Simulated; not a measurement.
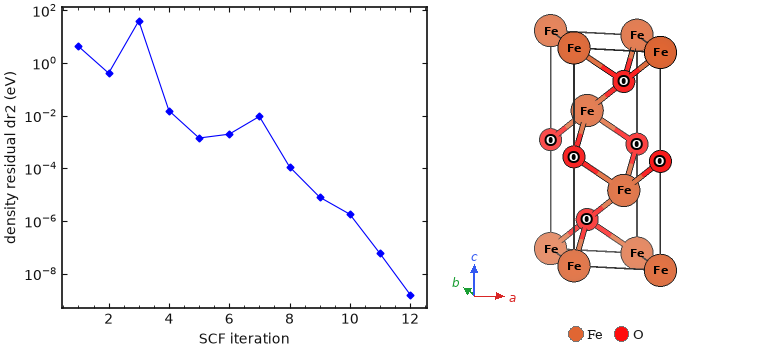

Beside the plot: the structure in its conventional cell.

The plot shows the SCF iterations of a calculation: density residual dr2. dr2 is the charge part; the magnetisation has a residual of its own.

The run: FeO (R-3m, 2 atoms in the cell), by DFT PBEsol, scalar-relativistic, plane waves, PAW; cutoff 420 eV, 14×14×14 k-mesh, Gaussian smearing of 0.05 eV, collinear spins.

### Was self-consistency reached?

The run converged; it took 12 iterations. The residual falls unevenly and jumps up by a factor of two or more twice on the way down, most sharply at step 3 (by a factor of about 100).

### What is the residual at the start and at the end?

It starts near 4 and ends near 2 × 10⁻⁹ eV.

The PBEsol single point behind this (2 atoms in its input) took 5.6 s on 4 threads of Intel Xeon Platinum 8488C (Sapphire Rapids), with a peak memory of 0.51 GiB. The host was shared, so the time is rough. The program was a development build.
